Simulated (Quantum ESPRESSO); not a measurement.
# Bands of MgSe along high-symmetry lines

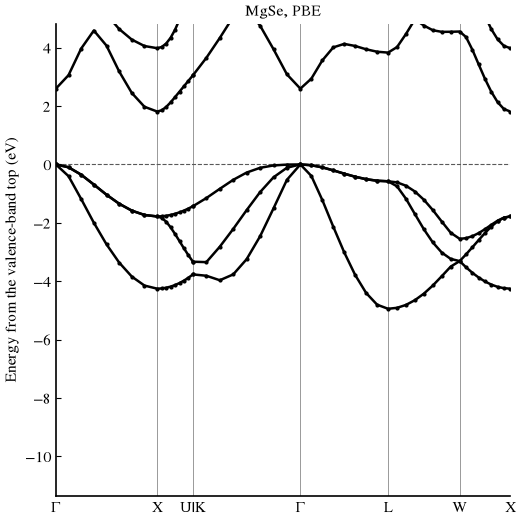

MgSe, cubic, space group Fm3̄m (No. 225), a = 5.451 Å. The plot shows bands taken from a PBE calculation by Quantum ESPRESSO (a plane-wave cutoff of 1061 eV). Dots are the computed points. Zero is the top of the valence band.

Along this path the valence-band top lies at Γ and the conduction-band bottom at X. The gap between them is 1.81 eV and indirect; the smallest vertical gap is 2.60 eV, at Γ. The top valence bands (3 of them) reach down to −4.9 eV. Gaps from PBE tend to fall short of measured ones, often by a third or more. The run leaves out spin–orbit coupling, which splits some of these bands by up to a few tenths of an eV.

Wall times in the study that this comes from, which may hold more runs than are used here (Quantum ESPRESSO's pw.x, PBE, MgSe, 2 atoms, cutoff 78 Ry), all on 4 MPI ranks of Arm Neoverse V2, shared host:

| run | k-mesh | wall time |
| --- | --- | --- |
| SCF | 6×6×6 | 4.8 s |
| bands at fixed density | – | 3.9 s |

Each time is that of one step. Some steps read the files of earlier runs, which need not all be listed here.

[This study's Quantum ESPRESSO runs used version 7.5.]
